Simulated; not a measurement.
# Electron bands of PbBi₂Te₂S₂, by element

PbBi₂Te₂S₂, trigonal, space group R3̄m (No. 166); a = 4.270 Å and c = 40.413 Å. Computed with PBEsol (a plane-wave cutoff of 420 eV and 6 × 6 × 6 k-points). The size of the dots shows how much of each state lies on each element, as shares of the weight projected on atoms.

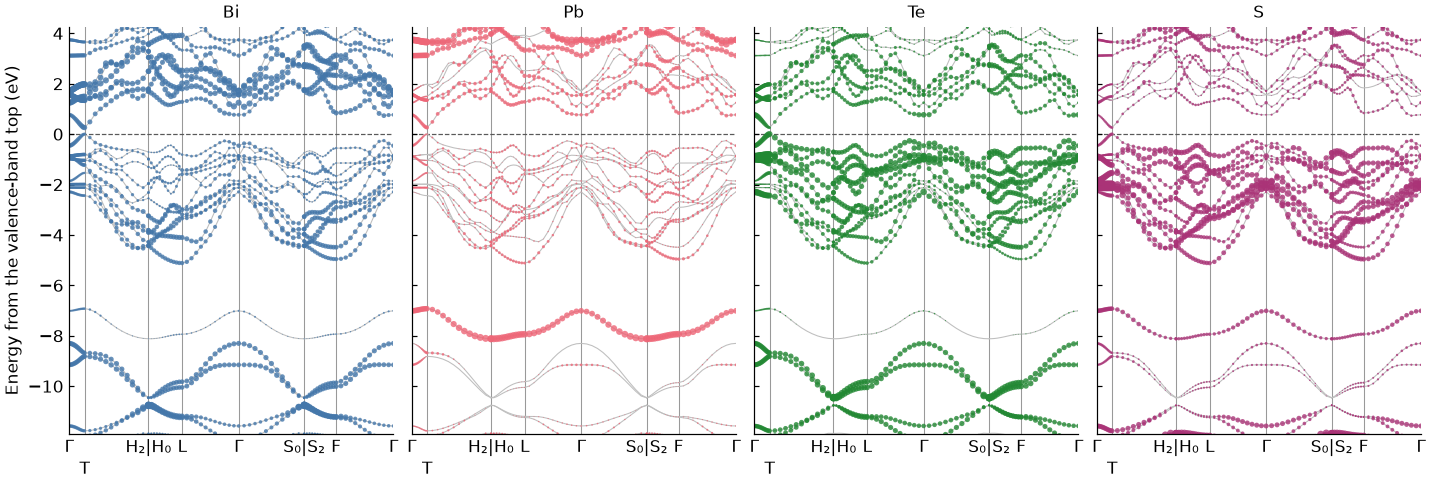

At the valence-band top, at T, 61 % of the weight lies on Te, 19 % on S, 16 % on Bi and 4 % on Pb. At the conduction-band bottom, at T, 47 % of the weight lies on Bi, 26 % on Pb, 15 % on Te and 12 % on S. Both band edges lie at T on this path. The gap is 0.26 eV and direct on this path, to within 0.01 eV. Spin–orbit coupling is left out; with Bi and Pb in the crystal it would split and shift some of these bands, gaps included.

Measured cost: 43 s on 4 threads of Intel Xeon Platinum 8259CL at 2.50GHz (Skylake/Cascade Lake), shared host (SCF, bands and DOS, PBEsol, Bi2Te2PbS2, 7 atoms, k-mesh 6×6×6, cutoff 420 eV, dense mesh 12×12×12).
